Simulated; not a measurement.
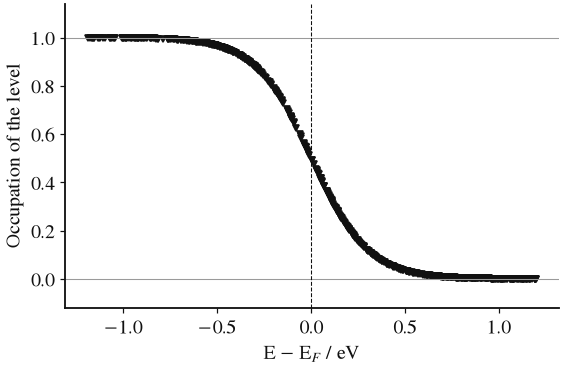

Occupations of the one-electron levels of the k mesh against their energy, from a run on CrB₂, space group P6/mmm, 6 atoms in the cell, with the program.

Question: Which smearing scheme was used (Fermi-Dirac, Gaussian, Methfessel-Paxton or cold), and about what width?

Answer: Fermi-Dirac smearing with a width of 0.15 eV. The occupations stay between 0 and 1 and have long exponential tails; the slope at the Fermi level is 1/(4 × width).

Time and hardware: the run behind this (6 atoms in its input) took 37 s of wall time on one thread of Intel Xeon Platinum 8375C (Ice Lake). The host was shared with other jobs. The program was a development build.
